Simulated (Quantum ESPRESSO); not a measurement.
# GdS: which magnetic order is lowest, part 2 of 2

Wanted: the moments of GdS and the energy of each order that was tried.

Quantum ESPRESSO 7.5; PBE with U = 6 eV on Gd f (atomic projectors); plane waves with SSSP 1.3 efficiency PBE potentials, no spin-orbit coupling.

So far, absolute magnetization (μB): step 2 (run 1 (ferro +)) 7.32.

**3. Start 2: antiferro q=(0,0,1/2) +−**

The cell is doubled to 4 atoms to hold this order. The wavevector q is in fractions of the reciprocal vectors of the crystal's primitive cell, as the cells of these inputs are built from it; moments change sign between cells as cos(2π q·R).

pw.in reads:

```
&CONTROL
  calculation = 'scf'
  prefix = 'pwscf'
  outdir = './tmp'
  pseudo_dir = './pseudo'
  disk_io = 'nowf'
/
&SYSTEM
  ibrav = 0
  celldm(1) = 8
  nat = 4
  ntyp = 3
  ecutwfc = 50
  ecutrho = 400
  nbnd = 33
  occupations = 'smearing'
  smearing = 'fd'
  degauss = 0.00367493
  nspin = 2
  starting_magnetization(1) = 0.3889
  starting_magnetization(2) = -0.3889
  starting_magnetization(3) = 0
/
&ELECTRONS
  conv_thr = 8d-09
  electron_maxstep = 150
  mixing_beta = 0.3
/
ATOMIC_SPECIES
Gd1   157.2500 Gd.paw.z_18.atompaw.wentzcovitch.v1.2.upf
Gd2   157.2500 Gd.paw.z_18.atompaw.wentzcovitch.v1.2.upf
S      32.0600 s_pbe_v1.4.uspp.F.UPF
CELL_PARAMETERS alat
   0.0000000000000    0.6603644154313    0.6603644154313
   0.6603644154313    0.0000000000000    0.6603644154313
   1.3207288308625    1.3207288308625    0.0000000000000
ATOMIC_POSITIONS crystal
Gd1     0.0000000000    0.0000000000    0.0000000000
Gd2     0.0000000000    0.0000000000    0.5000000000
S       0.5000000000    0.5000000000    0.2500000000
S       0.5000000000    0.5000000000    0.7500000000
K_POINTS automatic
8 8 4 0 0 0
HUBBARD {atomic}
U Gd1-4f 6.0000
U Gd2-4f 6.0000
```

The run is started by

```
$ OMP_NUM_THREADS=1 mpirun -n 4 pw.x -nk 4 -in pw.in > pw.out
```

The log of the run:

```text
[banner, memory and clock lines left out]
Program PWSCF v.7.5 starts

     file Gd.paw.z_18.atompaw.wentzcovitch.v1.2.upf: wavefunction(s)  6S 0P 5D 0D 4F 0F renormalized
     file Gd.paw.z_18.atompaw.wentzcovitch.v1.2.upf: wavefunction(s)  6S 0P 5D 0D 4F 0F renormalized
     Message from routine setup:
     using ibrav=0 with symmetry is DISCOURAGED, use correct ibrav instead

     bravais-lattice index     =            0
     lattice parameter (alat)  =       8.0000  a.u.
     unit-cell volume          =     589.7676 (a.u.)^3
     number of atoms/cell      =            4
     number of atomic types    =            3
     number of electrons       =        48.00
     number of Kohn-Sham states=           33
     kinetic-energy cutoff     =      50.0000  Ry
     charge density cutoff     =     400.0000  Ry
     scf convergence threshold =      8.0E-09
     mixing beta               =       0.3000
     number of iterations used =            8  plain     mixing
     Exchange-correlation=  SLA  PW   PBX  PBC
                           (   1   4   3   4   0   0   0)
     Hubbard projectors: atomic
     Hubbard parameters of DFT+U (Dudarev formulation) in eV:
     U(Gd1-4f) =  6.0000
     U(Gd2-4f) =  6.0000

     Internal variables: lda_plus_u =T, lda_plus_u_kind = 0

     Internal variables: orbital_resolved =F, hub_pot_fix =F, apply_U = F

     celldm(1)=   8.000000  celldm(2)=   0.000000  celldm(3)=   0.000000
     celldm(4)=   0.000000  celldm(5)=   0.000000  celldm(6)=   0.000000

     crystal axes: (cart. coord. in units of alat)
               a(1) = (   0.000000   0.660364   0.660364 )
               a(2) = (   0.660364   0.000000   0.660364 )
               a(3) = (   1.320729   1.320729   0.000000 )

     reciprocal axes: (cart. coord. in units 2 pi/alat)
               b(1) = ( -0.757158  0.757158  0.757158 )
               b(2) = (  0.757158 -0.757158  0.757158 )
               b(3) = (  0.378579  0.378579 -0.378579 )

     PseudoPot. # 1 for Gd read from file:
     Gd.paw.z_18.atompaw.wentzcovitch.v1.2.upf
     Pseudo is Projector augmented-wave + core cor, Zval = 18.0

     PseudoPot. # 2 for Gd read from file:
     Gd.paw.z_18.atompaw.wentzcovitch.v1.2.upf
     Pseudo is Projector augmented-wave + core cor, Zval = 18.0

     PseudoPot. # 3 for S  read from file:
     s_pbe_v1.4.uspp.F.UPF
     Pseudo is Ultrasoft + core correction, Zval =  6.0

     atomic species   valence    mass     pseudopotential
     Gd1              18.00   157.25000     Gd( 1.00)
     Gd2              18.00   157.25000     Gd( 1.00)
     S                 6.00    32.06000     S ( 1.00)

     Starting magnetic structure
     atomic species   magnetization
     Gd1             0.389
     Gd2            -0.389
     S               0.000

     12 Sym. Ops., with inversion, found

   Cartesian axes

     site n.     atom                  positions (alat units)
         1        Gd1    tau(   1) = (   0.0000000   0.0000000   0.0000000  )
         2        Gd2    tau(   2) = (   0.6603644   0.6603644   0.0000000  )
         3        S      tau(   3) = (   0.6603644   0.6603644   0.6603644  )
         4        S      tau(   4) = (   1.3207288   1.3207288   0.6603644  )

     number of k points=    35  Fermi-Dirac smearing, width (Ry)=  0.0037
                       cart. coord. in units 2pi/alat
        k(    1) = (   0.0000000   0.0000000   0.0000000), wk =   0.0039062
        k(    2) = (   0.0946447   0.0946447  -0.0946447), wk =   0.0078125
        k(    3) = (  -0.1892894  -0.1892894   0.1892894), wk =   0.0039062
        k(    4) = (   0.0946447  -0.0946447   0.0946447), wk =   0.0234375
        k(    5) = (   0.1892894   0.0000000  -0.0000000), wk =   0.0234375
        [... 30 further k-points ...]

     Dense  grid:    79787 G-vectors     FFT dimensions: (  48,  48,  96)

     Smooth grid:    28291 G-vectors     FFT dimensions: (  36,  36,  72)

     Generating pointlists ...
     new r_m :   0.2724 (alat units)  2.1792 (a.u.) for type    1
     new r_m :   0.2724 (alat units)  2.1792 (a.u.) for type    2
     new r_m :   0.2724 (alat units)  2.1792 (a.u.) for type    3

     Initial potential from superposition of free atoms

     starting charge      47.9896, renormalised to      48.0000

     STARTING HUBBARD OCCUPATIONS:

     =================== HUBBARD OCCUPATIONS ===================
     ------------------------ ATOM    1 ------------------------
     Tr[ns(  1)] (up, down, total) =   7.00000  0.00000  7.00000
     Atomic magnetic moment for atom   1 =   7.00000
     [... lines left out ...]
     ------------------------ ATOM    2 ------------------------
     Tr[ns(  2)] (up, down, total) =   0.00000  7.00000  7.00000
     Atomic magnetic moment for atom   2 =  -7.00000
     [... lines left out ...]
     Number of occupied Hubbard levels =   14.0000

     Atomic wfc used for Hubbard projectors are NOT orthogonalized

     Starting wfcs are   72 randomized atomic wfcs
     Checking if some PAW data can be deallocated...

     Self-consistent Calculation

     iteration #  1     ecut=    50.00 Ry     beta= 0.30
     Davidson diagonalization with overlap
     ethr =  1.00E-02,  avg # of iterations =  2.0

     =================== HUBBARD OCCUPATIONS ===================
     ------------------------ ATOM    1 ------------------------
     Tr[ns(  1)] (up, down, total) =   7.00873  0.05867  7.06739
     Atomic magnetic moment for atom   1 =   6.95006
     [... lines left out ...]
     ------------------------ ATOM    2 ------------------------
     Tr[ns(  2)] (up, down, total) =   0.05221  7.00840  7.06061
     Atomic magnetic moment for atom   2 =  -6.95619
     [... lines left out ...]
     Number of occupied Hubbard levels =   14.1280

     total energy              =   -1416.47418062 Ry
     estimated scf accuracy    <       0.57238770 Ry

     total magnetization       =     0.01 Bohr mag/cell
     absolute magnetization    =    15.25 Bohr mag/cell

     iteration #  2     ecut=    50.00 Ry     beta= 0.30
     Davidson diagonalization with overlap
     ethr =  1.19E-03,  avg # of iterations =  2.3

     total energy              =   -1416.71327994 Ry
     estimated scf accuracy    <       0.25506394 Ry

     total magnetization       =    -0.02 Bohr mag/cell
     absolute magnetization    =    15.22 Bohr mag/cell

     [... further iterations left out ...]

     iteration # 12     ecut=    50.00 Ry     beta= 0.30
     Davidson diagonalization with overlap
     ethr =  1.65E-10,  avg # of iterations =  5.3

     total energy              =   -1416.76134037 Ry
     estimated scf accuracy    <       0.00000003 Ry

     total magnetization       =    -0.00 Bohr mag/cell
     absolute magnetization    =    14.70 Bohr mag/cell

     iteration # 13     ecut=    50.00 Ry     beta= 0.30
     Davidson diagonalization with overlap
     ethr =  6.49E-11,  avg # of iterations =  2.4

     Magnetic moment per site  (integrated on atomic sphere of radius R)
     atom   1 (R=0.272)  charge= 15.1876  magn=  7.0811
     atom   2 (R=0.272)  charge= 15.1876  magn= -7.0811
     atom   3 (R=0.272)  charge=  5.2301  magn=  0.0000
     atom   4 (R=0.272)  charge=  5.2301  magn=  0.0000

     End of self-consistent calculation

     =================== HUBBARD OCCUPATIONS ===================
     ------------------------ ATOM    1 ------------------------
     Tr[ns(  1)] (up, down, total) =   7.00973  0.04691  7.05664
     Atomic magnetic moment for atom   1 =   6.96283
     [... lines left out ...]
     ------------------------ ATOM    2 ------------------------
     Tr[ns(  2)] (up, down, total) =   0.04691  7.00973  7.05664
     Atomic magnetic moment for atom   2 =  -6.96283
     [... lines left out ...]
     Number of occupied Hubbard levels =   14.1133

     [... lines left out ...]
     the Fermi energy is    13.9144 ev

!    total energy              =   -1416.76134037 Ry
     estimated scf accuracy    <          2.0E-09 Ry
     smearing contrib. (-TS)   =      -0.00123710 Ry
     internal energy E=F+TS    =   -1416.76010328 Ry

     The total energy is F=E-TS. E is the sum of the following terms:
     one-electron contribution =    -194.12113107 Ry
     hartree contribution      =     129.93690221 Ry
     xc contribution           =     -64.47908551 Ry
     ewald contribution        =    -356.98710548 Ry
     Hubbard energy            =       0.01621838 Ry
     one-center paw contrib.   =    -931.12590181 Ry

     total magnetization       =    -0.00 Bohr mag/cell
     absolute magnetization    =    14.70 Bohr mag/cell

     convergence has been achieved in  13 iterations
```

Wall time 69 s (4 MPI ranks of Intel Xeon 6975P-C (Granite Rapids), shared host); peak memory 1.4 GiB; 4.6 min of CPU time.

Spin moment in the atom's sphere by atom:

```
atom  spin moment in the atom's sphere (μB)
 Gd1                                   7.08
 Gd2                                  -7.08
  S3                                   0.00
  S4                                   0.00
```

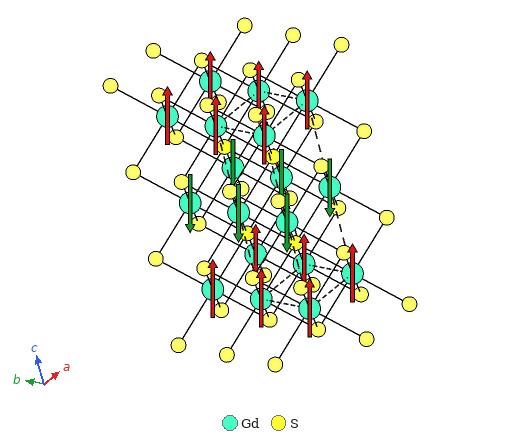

Spin moment in the atom's sphere as arrows, the longest 7.08 μB. Up and down stand for the sign. Arrows give size and sign along the axis of quantisation, drawn up and down the page. The two directions have two colours. 1×2×1 cells are drawn. Some periodic images of atoms are drawn too.

This step gave:

```
smearing term TS       : 0.01683 eV
magnetization          : 0 μB
absolute magnetization : 14.70 μB
final state            : antiferromagnetic
```

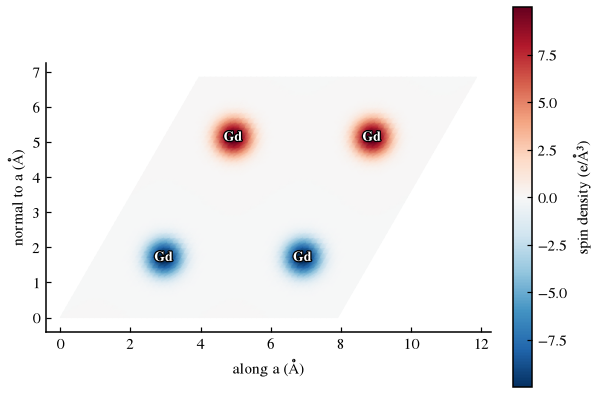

Spin density in the ac plane at fractional y = 0.000, with atoms of Gd within 0.2 Å of it. The map starts off the cell's origin, so that atoms lie inside it.

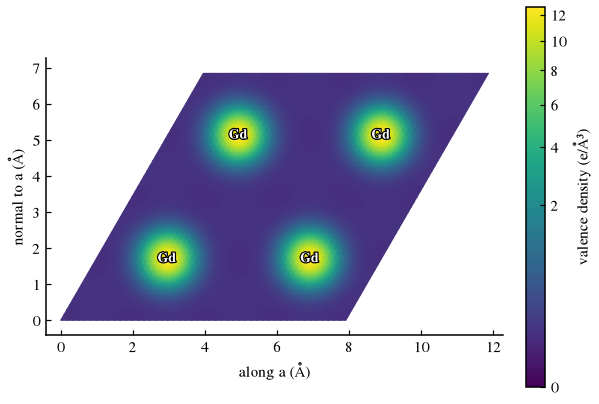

Valence density in the ac plane at fractional y = 0.000, with atoms of Gd within 0.2 Å of it. It is the smooth field of the valence electrons, not physical close to the nuclei. The map starts off the cell's origin, so that atoms lie inside it. The colour scale is stretched toward low values.

**4. Run 3, typed as antiferro q=(0,1/2,1/2) +−**

The cell is doubled to 4 atoms to hold this order.

pw.in, as its differences from that of step 3:

```diff
@@ -34,11 +34,11 @@
    0.0000000000000    0.6603644154313    0.6603644154313
-   0.6603644154313    0.0000000000000    0.6603644154313
-   1.3207288308625    1.3207288308625    0.0000000000000
+   1.3207288308625    0.0000000000000    1.3207288308625
+   1.3207288308625    0.6603644154313    0.6603644154313
 ATOMIC_POSITIONS crystal
 Gd1     0.0000000000    0.0000000000    0.0000000000
-Gd2     0.0000000000    0.0000000000    0.5000000000
-S       0.5000000000    0.5000000000    0.2500000000
-S       0.5000000000    0.5000000000    0.7500000000
+Gd2     0.0000000000    0.5000000000    0.0000000000
+S       0.5000000000    0.0000000000    0.5000000000
+S       0.5000000000    0.5000000000    0.5000000000
 K_POINTS automatic
-8 8 4 0 0 0
+8 4 8 0 0 0
 HUBBARD {atomic}
```

The log of the run:

```text
     [... lines left out ...]
Program PWSCF v.7.5 starts
     [... lines left out ...]
     number of atoms/cell      =            4
     [... lines left out ...]
     number of electrons       =        48.00
     number of Kohn-Sham states=           33
     kinetic-energy cutoff     =      50.0000  Ry
     charge density cutoff     =     400.0000  Ry
     scf convergence threshold =      8.0E-09
     [... lines left out ...]
     16 Sym. Ops., with inversion, found
     [... lines left out ...]
     number of k points=    39  Fermi-Dirac smearing, width (Ry)=  0.0037
     [... lines left out ...]
     iteration # 12     ecut=    50.00 Ry     beta= 0.30
     [... lines left out ...]
     Magnetic moment per site  (integrated on atomic sphere of radius R)
     atom   1 (R=0.272)  charge= 15.1850  magn=  7.0437
     atom   2 (R=0.272)  charge= 15.1850  magn= -7.0437
     atom   3 (R=0.272)  charge=  5.2306  magn=  0.0131
     atom   4 (R=0.272)  charge=  5.2305  magn= -0.0131
     [... lines left out ...]
     Tr[ns(  1)] (up, down, total) =   7.00981  0.04571  7.05551
     [... lines left out ...]
     Tr[ns(  2)] (up, down, total) =   0.04571  7.00981  7.05551
     [... lines left out ...]
     the Fermi energy is    13.9210 ev
!    total energy              =   -1416.75848567 Ry
     estimated scf accuracy    <          1.5E-09 Ry
     smearing contrib. (-TS)   =      -0.00127414 Ry
     [... lines left out ...]
     total magnetization       =    -0.00 Bohr mag/cell
     absolute magnetization    =    14.46 Bohr mag/cell
     convergence has been achieved in  12 iterations
```

The job ended after 89 s (4 MPI ranks; peak memory 1.5 GiB; 5.9 min of CPU time).

Spin moment in the atom's sphere by atom:

```
atom  spin moment in the atom's sphere (μB)
 Gd1                                   7.04
 Gd2                                  -7.04
  S3                                   0.01
  S4                                  -0.01
```

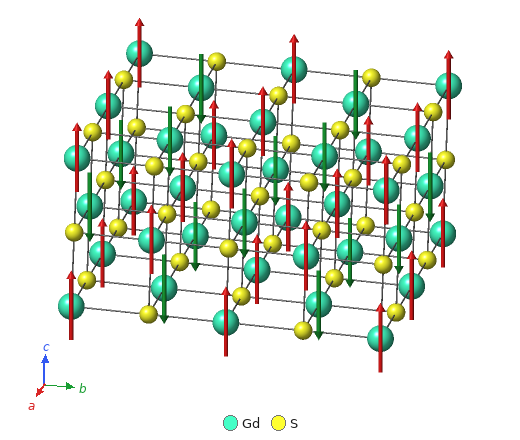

Spin moment in the atom's sphere as arrows, the longest 7.04 μB. Up and down stand for the sign. Arrows give size and sign along the axis of quantisation, drawn up and down the page. The two directions have two colours. 2×2×1 conventional cells are drawn. Some periodic images of atoms are drawn too.

This step gave:

```
smearing term TS       : 0.01734 eV
magnetization          : 0 μB
absolute magnetization : 14.46 μB
final state            : antiferromagnetic
```

**5. Start 4: no spin polarisation**

pw.in reads:

```
&CONTROL
  calculation = 'scf'
  prefix = 'pwscf'
  outdir = './tmp'
  pseudo_dir = './pseudo'
  disk_io = 'nowf'
/
&SYSTEM
  ibrav = 0
  celldm(1) = 8
  nat = 2
  ntyp = 2
  ecutwfc = 50
  ecutrho = 400
  nbnd = 19
  occupations = 'smearing'
  smearing = 'fd'
  degauss = 0.00367493
/
&ELECTRONS
  conv_thr = 4d-09
  electron_maxstep = 150
  mixing_beta = 0.3
/
ATOMIC_SPECIES
Gd    157.2500 Gd.paw.z_18.atompaw.wentzcovitch.v1.2.upf
S      32.0600 s_pbe_v1.4.uspp.F.UPF
CELL_PARAMETERS alat
   0.0000000000000    0.6603644154313    0.6603644154313
   0.6603644154313    0.0000000000000    0.6603644154313
   0.6603644154313    0.6603644154313    0.0000000000000
ATOMIC_POSITIONS crystal
Gd      0.0000000000    0.0000000000    0.0000000000
S       0.5000000000    0.5000000000    0.5000000000
K_POINTS automatic
8 8 8 0 0 0
HUBBARD {atomic}
U Gd-4f 6.0000
```

The log of the run:

```text
     [... lines left out ...]
Program PWSCF v.7.5 starts
     [... lines left out ...]
     number of atoms/cell      =            2
     [... lines left out ...]
     number of electrons       =        24.00
     number of Kohn-Sham states=           19
     kinetic-energy cutoff     =      50.0000  Ry
     charge density cutoff     =     400.0000  Ry
     scf convergence threshold =      4.0E-09
     [... lines left out ...]
     48 Sym. Ops., with inversion, found
     [... lines left out ...]
     number of k points=    29  Fermi-Dirac smearing, width (Ry)=  0.0037
     [... lines left out ...]
     iteration # 19     ecut=    50.00 Ry     beta= 0.30
     [... lines left out ...]
     Tr[ns(  1)] =   7.40950
     [... lines left out ...]
     the Fermi energy is    13.4594 ev
!    total energy              =    -707.57706545 Ry
     estimated scf accuracy    <          2.0E-09 Ry
     smearing contrib. (-TS)   =      -0.00629789 Ry
     [... lines left out ...]
     convergence has been achieved in  19 iterations
```

Wall time 14 s (4 MPI ranks); peak memory 0.79 GiB.

Read from the output:

```
smearing term TS : 0.08569 eV
final state      : non-magnetic (no spin polarisation)
```

**6. Energies of the orders**

An order is kept where moments of 0.15 μB or more survive with the typed signs; meshes match where a doubled cell samples the same k points as the first cell.

Orders:

```
                     start        final state  typed order kept  energy over the lowest (meV a seeded atom)  largest site moment (μB)  net moment (μB a cell of the first run)  mesh matched  CPU time (s)
                   ferro +      ferromagnetic               yes                                       19.68                     7.063                                    7.248           yes          68.2
  antiferro q=(0,0,1/2) +-  antiferromagnetic               yes                                           0                     7.081                                        0           yes         275.6
antiferro q=(0,1/2,1/2) +-  antiferromagnetic               yes                                       19.42                     7.044                                        0           yes         355.8
      no spin polarisation       non-magnetic                 -                                       10934                         0                                        0           yes         56.31
```

**7. Couplings from the energies**

E = −Σ J e·e over ordered pairs of unit vectors, so each pair counts twice. As many shells are taken as there are differences of energy, so the couplings are solved for and no residual tests the model; further shells are folded in, and shells whose pairs keep their relative signs in all orders cancel and are not probed. Couplings from the energies:

```
 pair  distance (Å)  neighbours an atom   J (meV)
Gd-Gd         3.954                  12  -0.01604
Gd-Gd         5.591                   6    -1.624
```

**8. Occupations of the corrected shells in the lowest state**

Occupations of the Hubbard shells:

```
block  type  shell  spin  electrons                         occupation numbers
    1   Gd1     4f    up       7.01  1.001 1.001 1.001 1.002 1.002 1.002 1.002
    1   Gd1     4f  down     0.0469  0.003 0.004 0.005 0.005 0.010 0.010 0.011
    2   Gd2     4f    up     0.0469  0.003 0.004 0.005 0.005 0.010 0.010 0.011
    2   Gd2     4f  down       7.01  1.001 1.001 1.001 1.002 1.002 1.002 1.002
```

**9. What came out**

```yaml
lowest_state_found: antiferromagnetic (from antiferro q=(0,0,1/2) +-)
largest_site_moment: 7.08 μB
next_state_with_moments: antiferromagnetic, 19.4 meV a seeded atom higher
state_without_moments_under_the_same_u: 10934 meV a seeded atom higher
j_of_the_weightiest_shell: -1.62 meV
```

What this shows: Under a U the spinless run pays the Hubbard penalty of a partly filled shell, so its energy overstates what forming the moments gains. The largest moment changes by 0.53 % between the kept orders, as for well localised moments. Only these 4 starts were compared; other wavevectors, canted and longer-period orders were not. The 4f shell is half filled, so the spin-only picture is fair.

[Logs and program files are shortened in this print: banners, set-up blocks, solver, clock and traceback lines can be left out without a mark of their own.]

[Logs are printed without paths, hosts, clocks, repeated set-up lines and the standing remarks that a program may print on its own settings, such as how far it seeks lower states.]

[Hosts, paths, dates, database ids (printed as entryN), source tags and the programs' standing remarks are cut or masked in the printed files.]

[Where a cell is said to come from a database of computed structures, the database is the Materials Project.]
